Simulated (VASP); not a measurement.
# The defect Pt_Cd in Na2CdCl4 (Pbam), part 4 of 5

How easily does the defect Pt_Cd form in Na2CdCl4 (Pbam)? The host is relaxed first, then a supercell is run with and without the defect. The start is a computed cell from the Materials Project.

VASP 6.6.1, plane waves and PAW; the level of theory is named at each step.

So far. Step 6 (Reference Pt): The run ended after 3 ionic steps, 0.000 eV below its first step, once forces and stress met EDIFFG = -0.02. Step 6 (Reference Pt): Energy at zero smearing: -6.97077 eV.

## 7. The defect cell

This step: PBEsol; plane waves and PAW (Na, Cd, Cl, Pt) (VASP 6.6.1).

System of this step: Na12Cd5PtCl24 (Pt_Cd). The cell holds 42 atoms: 12 Na, 5 Cd, 24 Cl and 1 Pt. Cell: a = 6.937 Å, b = 11.838 Å, c = 11.698 Å, α = 90.0°, β = 90.0°, γ = 90.0°. It derives from Na2CdCl4 (Na2CdCl4 (Pbam)). Nearest the centre at fractional (0.500, 0.500, 0.667): Pt42 at 0.04 Å, Cl39 at 2.59 Å, Cl26 at 2.60 Å, Cl38 at 2.60 Å, Cl34 at 2.66 Å, Cl27 at 2.67 Å, Cl35 at 2.70 Å, Cd13 at 3.90 Å.

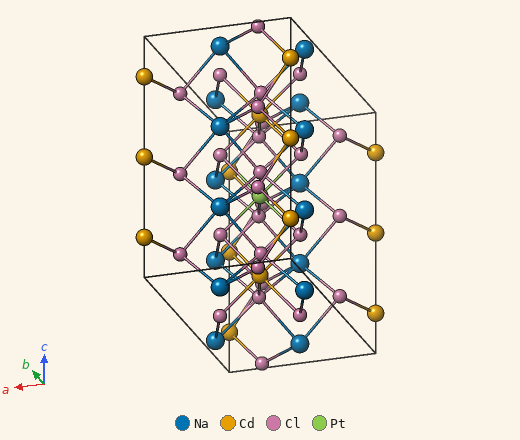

The cell of this step (sodium blue, cadmium orange, chlorine pink, platinum green). Some periodic images of atoms are drawn too.

Atoms within 3.3 Å of the defect's centre start slightly displaced, with symmetry off, so that a distortion can develop. The atoms relax at the host's fixed cell.

INCAR

```
SYSTEM = Na12Cd5PtCl24
PREC = Normal
ENCUT = 300
EDIFF = 1E-05
NELM = 120
ISMEAR = 0
SIGMA = 0.05
LREAL = Auto
ALGO = Fast
GGA = PS
LORBIT = 11
LWAVE = True
LCHARG = .TRUE.
NCORE = 4
IBRION = 2
NSW = 50
ISIF = 2
EDIFFG = -0.03
POTIM = 0.4
MAXMIX = 40
ISYM = 0
```

POSCAR

```
Na12Cd5PtCl24
1.0
    6.9373495641      0.0000000000      0.0000000000
    0.0000000000     11.8375573621      0.0000000000
    0.0000000000      0.0000000000     11.6979441987
Na Cd Cl Pt
12 5 24 1
Direct
    0.0882721400      0.6833758400      0.1666666700
    0.9117278600      0.3166241600      0.1666666700
    0.4117278600      0.1833758400      0.1666666700
    0.5882721400      0.8166241600      0.1666666700
    0.0882721400      0.6833758400      0.5000000000
    0.9117278600      0.3166241600      0.5000000000
    0.4117278600      0.1833758400      0.5000000000
    0.5882721400      0.8166241600      0.5000000000
    0.0882721400      0.6833758400      0.8333333300
    0.9117278600      0.3166241600      0.8333333300
    0.4117278600      0.1833758400      0.8333333300
    0.5882721400      0.8166241600      0.8333333300
    0.5000000000      0.5000000000      0.0000000000
    0.0000000000      0.0000000000      0.0000000000
    0.5000000000      0.5000000000      0.3333333300
    0.0000000000      0.0000000000      0.3333333300
    0.0000000000      0.0000000000      0.6666666700
    0.7482696500      0.5438426500      0.1666666700
    0.2517303500      0.4561573500      0.1666666700
    0.1261284700      0.2046266100      0.0000000000
    0.8738715300      0.7953733900      0.0000000000
    0.6261284700      0.2953733900      0.0000000000
    0.3738715300      0.7046266100      0.0000000000
    0.2482696500      0.9561573500      0.1666666700
    0.7517303500      0.0438426500      0.1666666700
    0.7463823300      0.5408780200      0.5044607000
    0.2495858200      0.4569910600      0.4993368800
    0.1261284700      0.2046266100      0.3333333300
    0.8738715300      0.7953733900      0.3333333300
    0.6261284700      0.2953733900      0.3333333300
    0.3738715300      0.7046266100      0.3333333300
    0.2482696500      0.9561573500      0.5000000000
    0.7517303500      0.0438426500      0.5000000000
    0.7475591800      0.5411198800      0.8355723000
    0.2461933900      0.4543502100      0.8349259700
    0.1261284700      0.2046266100      0.6666666700
    0.8738715300      0.7953733900      0.6666666700
    0.6291303600      0.2934514400      0.6703108500
    0.3770114700      0.7067648900      0.6696540200
    0.2482696500      0.9561573500      0.8333333300
    0.7517303500      0.0438426500      0.8333333300
    0.5006962700      0.4985160900      0.6632270400
```

KPOINTS

```
Automatic mesh
0
Gamma
2 1 1
0 0 0
```

PAW data sets: Na, Cd, Cl and Pt (PBE family, release 64).

The run is started by

```console
mpirun -np 4 vasp_std
```

Log:

```text
[banner, memory and clock lines left out]
running    4 mpi-ranks, on    1 nodes
[...]
[... a notice as in an earlier step ...]

 LDA part: xc-table for (Slater+PW92), standard interpolation
 POSCAR, INCAR and KPOINTS ok, starting setup
[...]
entering main loop
       N       E                     dE             d eps       ncg     rms          rms(c)
DAV:   1     0.153501719808E+04    0.15350E+04   -0.79828E+04   600   0.928E+02
DAV:   2     0.264111466698E+02   -0.15086E+04   -0.14706E+04   756   0.253E+02
DAV:   3    -0.136001252575E+03   -0.16241E+03   -0.16073E+03   680   0.871E+01
DAV:   4    -0.142773101121E+03   -0.67718E+01   -0.67394E+01   728   0.201E+01
[...]
RMM:  23    -0.136742947580E+03    0.36531E-04   -0.17645E-05   314   0.870E-03    0.733E-02
RMM:  24    -0.136742931026E+03    0.16554E-04   -0.71609E-06   275   0.566E-03    0.481E-02
RMM:  25    -0.136742923619E+03    0.74067E-05   -0.31882E-06   253   0.396E-03
   1 F= -.13674292E+03 E0= -.13673251E+03  d E =-.136743E+03
[... from here on, the cycles between the ionic steps are left out ...]
   2 F= -.13685927E+03 E0= -.13684870E+03  d E =-.116346E+00
   5 F= -.13706899E+03 E0= -.13705699E+03  d E =-.326065E+00
   9 F= -.13714267E+03 E0= -.13713124E+03  d E =-.736829E-01
  13 F= -.13723287E+03 E0= -.13723276E+03  d E =-.901948E-01
  17 F= -.13731309E+03 E0= -.13731309E+03  d E =-.802235E-01
  21 F= -.13759550E+03 E0= -.13759550E+03  d E =-.248380E+00
  25 F= -.13786262E+03 E0= -.13786262E+03  d E =-.525014E-01
  29 F= -.13797295E+03 E0= -.13797295E+03  d E =-.764078E-01
  33 F= -.13801791E+03 E0= -.13801791E+03  d E =-.217143E-01
  37 F= -.13804091E+03 E0= -.13804091E+03  d E =-.974079E-02
  41 F= -.13805152E+03 E0= -.13805152E+03  d E =-.640153E-02
  45 F= -.13806627E+03 E0= -.13806627E+03  d E =-.351871E-02
  49 F= -.13807022E+03 E0= -.13807022E+03  d E =-.372625E-02
  50 F= -.13807022E+03 E0= -.13807022E+03  d E =-.373462E-02
[...]
writing wavefunctions
```

The job ended after 44 min (4 MPI ranks of AMD EPYC 7R43, shared host; peak memory 0.58 GiB).

Parts of OUTCAR (step 7):

```text
 k-point     1 :       0.0000    0.0000    0.0000
  band No.  band energies     occupation
    ...
    121       0.1055      2.00000
    122       0.7768      2.00000
    123       0.9735      2.00000
    124       1.0909      2.00000
    125       1.4113      2.00000
    126       3.3861      0.00000
    127       3.8564      0.00000
    128       4.8857      0.00000
    129       4.9176      0.00000
    130       5.0156      0.00000
    ...

  Total        0.2841618     -2.5781323      1.1747102      1.1755453      0.6611695      0.5780778
  in kB        0.4739266     -4.2998228      1.9591880      1.9605807      1.1027021      0.9641212
  external PRESSURE =      -0.6222360 kB  Pullay stress =       0.0000000 kB

 POSITION                                       TOTAL-FORCE (eV/Angst)
 -----------------------------------------------------------------------------------
      0.63147      8.02802      1.92363        -0.004369     -0.022739      0.003883
      6.30411      3.80805      1.97889         0.006761      0.019274      0.004184
      2.83884      2.13706      1.94196         0.002032      0.008341     -0.005618
      4.09606      9.68735      1.96515        -0.001755     -0.003524      0.008816
      0.63700      8.05982      5.83291        -0.014168     -0.006744      0.007511
      6.24154      3.63643      5.77805        -0.027255      0.012424      0.014722
      2.77578      2.21253      5.82960        -0.007280     -0.006363      0.006361
      4.09084      9.67395      5.83710         0.001536     -0.030413      0.002571
      0.69740      8.19316      9.82194         0.022459     -0.009645     -0.013466
      6.30159      3.76443      9.77517         0.005655      0.009600     -0.016663
      2.84628      2.16586      9.76624        -0.000821      0.026531     -0.002101
      4.16752      9.62212      9.77927         0.004774      0.006829     -0.016906
      3.71643      5.95759      0.01395         0.003038      0.001128      0.017590
      6.92415      0.04740      0.01977         0.004357     -0.001680     -0.013347
[...]
-----------------------------------------------------------------------------------
    total drift:                               -0.019148     -0.000047     -0.018843

  FREE ENERGIE OF THE ION-ELECTRON SYSTEM (eV)
  ---------------------------------------------------
  free  energy   TOTEN  =      -138.0702241078 eV

  energy  without entropy=     -138.0702241078  energy(sigma->0) =     -138.07022411

[... 4 parts as in an earlier step ...]

[... 8 further parts left out ...]
[key lines of the parts left out:]
E-fermi :   1.6745
```

Step by step (22 of 50):

```csv
step,energy less that of the first step (eV),largest force (eV/Å)
1,0.0000,0.9482
3,-0.3179,0.3435
6,-0.3449,0.2454
8,-0.3526,1.0248
10,-0.4138,0.5311
13,-0.4899,0.8806
15,-0.5394,1.0729
17,-0.5702,2.1386
20,-0.8232,1.3410
22,-0.8925,1.3605
24,-1.0672,0.9162
27,-1.1536,0.5171
29,-1.2300,0.7392
31,-1.2533,0.1849
34,-1.2835,0.1607
36,-1.2933,0.1463
38,-1.3022,0.2934
41,-1.3086,0.4349
43,-1.3155,0.1557
45,-1.3233,0.0896
48,-1.3273,0.1191
50,-1.3273,0.1060
```

The atoms that moved most (Å):

```csv
atom,dx,dy,dz,length
Cl34,0.557,-0.057,0.461,0.726
Cl27,-0.535,0.068,-0.480,0.722
Cl35,0.419,0.049,-0.178,0.458
Cl26,-0.370,0.006,0.101,0.383
Cl38,-0.096,0.280,-0.046,0.299
Cl39,0.059,-0.283,-0.024,0.290
Cd15,-0.250,-0.042,-0.026,0.255
Cd13,0.248,0.039,0.014,0.251
```

The run used up its steps with a largest force of 0.11 eV/Å at its last finished step, so it is continued.

## 8. Going on with the relaxation

The relaxation goes on from its last finished geometry.

INCAR: that of step 7 with these lines changed.

```diff
@@ -18,3 +18,3 @@
 EDIFFG = -0.03
-POTIM = 0.4
+POTIM = 0.25
 MAXMIX = 40
```

POSCAR

```
Na12Cd5PtCl24
1.0
    6.9373495641      0.0000000000      0.0000000000
    0.0000000000     11.8375573621      0.0000000000
    0.0000000000      0.0000000000     11.6979441987
Na Cd Cl Pt
12 5 24 1
Direct
    0.0910241455      0.6781817237      0.1644421021
    0.9087207960      0.3216918987      0.1691654744
    0.4092117440      0.1805320476      0.1660084408
    0.5904359384      0.8183574963      0.1679914106
    0.0918220595      0.6808682699      0.4986269089
    0.8997009089      0.3071944313      0.4939371518
    0.4001214739      0.1869074360      0.4983436580
    0.5896827068      0.8172248648      0.4989849010
    0.1005276794      0.6921323124      0.8396293991
    0.9083571273      0.3180071191      0.8356318281
    0.4102839403      0.1829653519      0.8348681851
    0.6007372964      0.8128468954      0.8359816702
    0.5357125389      0.5032783590      0.0011921944
    0.9980978945      0.0040044414      0.0016900882
    0.4639164913      0.4964833541      0.3310912609
    0.0015299833      0.9955911394      0.3329358004
    0.0000995663      0.9999484413      0.6675659148
    0.7458815669      0.5427884340      0.1861219155
    0.2528639714      0.4570306075      0.1466634475
    0.1243980929      0.2061181126      0.9970313523
    0.8794021219      0.8002737795      0.0043818851
    0.6264624467      0.2890679893      0.0032819693
    0.3885245820      0.7052686838      0.9991606567
    0.2501684352      0.9567822701      0.1649285332
    0.7494103806      0.0426400634      0.1696585968
    0.6930797706      0.5413631212      0.5131238327
    0.1725373045      0.4627031078      0.4582991574
    0.1204460106      0.1990348851      0.3295487386
    0.8750692848      0.7935795311      0.3366984633
    0.6112068993      0.2943718347      0.3343561107
    0.3723356582      0.7106439862      0.3308086349
    0.2506824363      0.9552016620      0.5035119400
    0.7512493185      0.0471731416      0.5031191474
    0.8279172852      0.5363316301      0.8749691875
    0.3066033045      0.4584996528      0.8196892969
    0.1222243231      0.2071565945      0.6675075277
    0.8787572762      0.7925627655      0.6664126640
    0.6152558955      0.3170628576      0.6663709942
    0.3855790278      0.6828679642      0.6675857838
    0.2484134625      0.9531366603      0.8319233402
    0.7487138544      0.0442641882      0.8309867955
    0.4993938199      0.4999324849      0.6665947299
```

KPOINTS is that of step 7.

The run is started by

```console
mpirun -np 4 vasp_std
```

Log:

```text
[... set-up lines as in an earlier step ...]
 entering main loop
       N       E                     dE             d eps       ncg     rms          rms(c)
DAV:   1     0.154208027424E+04    0.15421E+04   -0.79878E+04   600   0.928E+02
DAV:   2     0.265511870054E+02   -0.15155E+04   -0.14779E+04   748   0.254E+02
DAV:   3    -0.137675078225E+03   -0.16423E+03   -0.16265E+03   696   0.877E+01
DAV:   4    -0.144326511674E+03   -0.66514E+01   -0.66174E+01   696   0.199E+01
DAV:   5    -0.144653133119E+03   -0.32662E+00   -0.32641E+00   720   0.435E+00    0.246E+01
RMM:   6    -0.138554457444E+03    0.60987E+01   -0.13802E+01   600   0.729E+00    0.190E+01
RMM:   7    -0.138067761466E+03    0.48670E+00   -0.67615E+00   600   0.442E+00    0.805E+00
RMM:   8    -0.138067636897E+03    0.12457E-03   -0.58060E-01   625   0.193E+00    0.199E+00
RMM:   9    -0.138062757722E+03    0.48792E-02   -0.17709E-01   606   0.103E+00    0.450E-01
RMM:  10    -0.138068336161E+03   -0.55784E-02   -0.55801E-02   798   0.509E-01    0.296E-01
RMM:  11    -0.138069486993E+03   -0.11508E-02   -0.48315E-03   633   0.153E-01    0.184E-01
RMM:  12    -0.138070175824E+03   -0.68883E-03   -0.19865E-03   601   0.946E-02    0.843E-02
RMM:  13    -0.138070178778E+03   -0.29533E-05   -0.49730E-04   679   0.436E-02    0.317E-02
RMM:  14    -0.138070208295E+03   -0.29517E-04   -0.14345E-04   551   0.252E-02    0.167E-02
RMM:  15    -0.138070219692E+03   -0.11397E-04   -0.67991E-05   488   0.149E-02    0.911E-03
RMM:  16    -0.138070222255E+03   -0.25630E-05   -0.18044E-05   366   0.860E-03
   1 F= -.13807022E+03 E0= -.13807022E+03  d E =-.138070E+03
 curvature:   0.00 expect dE= 0.000E+00 dE for cont linesearch  0.000E+00
 trial: gam= 0.00000 g(F)=  0.742E-03 g(S)=  0.000E+00 ort = 0.000E+00 (trialstep = 0.100E+01)
 search vector abs. value=  0.742E-03
 bond charge predicted
       N       E                     dE             d eps       ncg     rms          rms(c)
DAV:   1    -0.138070687933E+03   -0.46824E-03   -0.55903E-02   608   0.430E-01    0.119E-01
RMM:   2    -0.138070783677E+03   -0.95744E-04   -0.11906E-03   600   0.834E-02    0.321E-02
RMM:   3    -0.138070820256E+03   -0.36578E-04   -0.35968E-04   657   0.399E-02    0.362E-02
RMM:   4    -0.138070820272E+03   -0.16196E-07   -0.28454E-05   373   0.110E-02
   2 F= -.13807082E+03 E0= -.13807082E+03  d E =-.598017E-03
[... from here on, the cycles between the ionic steps are left out ...]
   3 F= -.13807117E+03 E0= -.13807117E+03  d E =-.952203E-03
   4 F= -.13807170E+03 E0= -.13807170E+03  d E =-.529156E-03
   5 F= -.13807273E+03 E0= -.13807273E+03  d E =-.155895E-02
   6 F= -.13807254E+03 E0= -.13807254E+03  d E =-.137008E-02
   7 F= -.13807298E+03 E0= -.13807298E+03  d E =-.180060E-02
   8 F= -.13807344E+03 E0= -.13807344E+03  d E =-.469506E-03
   9 F= -.13807430E+03 E0= -.13807430E+03  d E =-.132356E-02
  10 F= -.13807446E+03 E0= -.13807446E+03  d E =-.148456E-02
 curvature:  -6.83 expect dE=-0.198E-02 dE for cont linesearch -0.235E-06
 trial: gam= 0.47758 g(F)=  0.291E-03 g(S)=  0.000E+00 ort = 0.803E-05 (trialstep = 0.163E+01)
 search vector abs. value=  0.726E-03
 bond charge predicted
       N       E                     dE             d eps       ncg     rms          rms(c)
DAV:   1    -0.138074587958E+03   -0.13513E-03   -0.77143E-02   624   0.593E-01    0.176E-01
RMM:   2    -0.138074831655E+03   -0.24370E-03   -0.23351E-03   600   0.128E-01    0.205E-01
RMM:   3    -0.138074906730E+03   -0.75075E-04   -0.70150E-04   708   0.615E-02    0.207E-01
RMM:   4    -0.138074895592E+03    0.11138E-04   -0.79623E-05   515   0.202E-02    0.170E-01
RMM:   5    -0.138074881340E+03    0.14252E-04   -0.21696E-05   389   0.101E-02    0.137E-01
RMM:   6    -0.138074872224E+03    0.91161E-05   -0.26258E-05   383   0.971E-03
  11 F= -.13807487E+03 E0= -.13807487E+03  d E =-.412600E-03
 trial-energy change:   -0.000413  1 .order   -0.000389   -0.000482   -0.000296
 step:   4.2301(harm=  4.2301)  dis= 0.00509  next Energy=  -138.075083 (dE=-0.623E-03)
 reached required accuracy - stopping structural energy minimisation
 writing wavefunctions
```

Run time: 5.4 min. Hardware: 4 MPI ranks; peak memory 0.59 GiB; 21 min of CPU time.

[end of part 4 of 5]

[Lines on the potential files, build, host, timing and source positions are cut from VASP's logs without a mark.]

[Logs are printed without paths, hosts, clocks, repeated set-up lines and the standing remarks that a program may print on its own settings, such as how far it seeks lower states.]

[Hosts, paths, dates, database ids (printed as entryN), source tags and the programs' standing remarks are cut or masked in the printed files.]

[Runs that stopped without an error message from VASP are left out.]

[In band tables of VASP the shares of atoms and orbitals are scaled to a sum of 1 inside the atoms' spheres.]
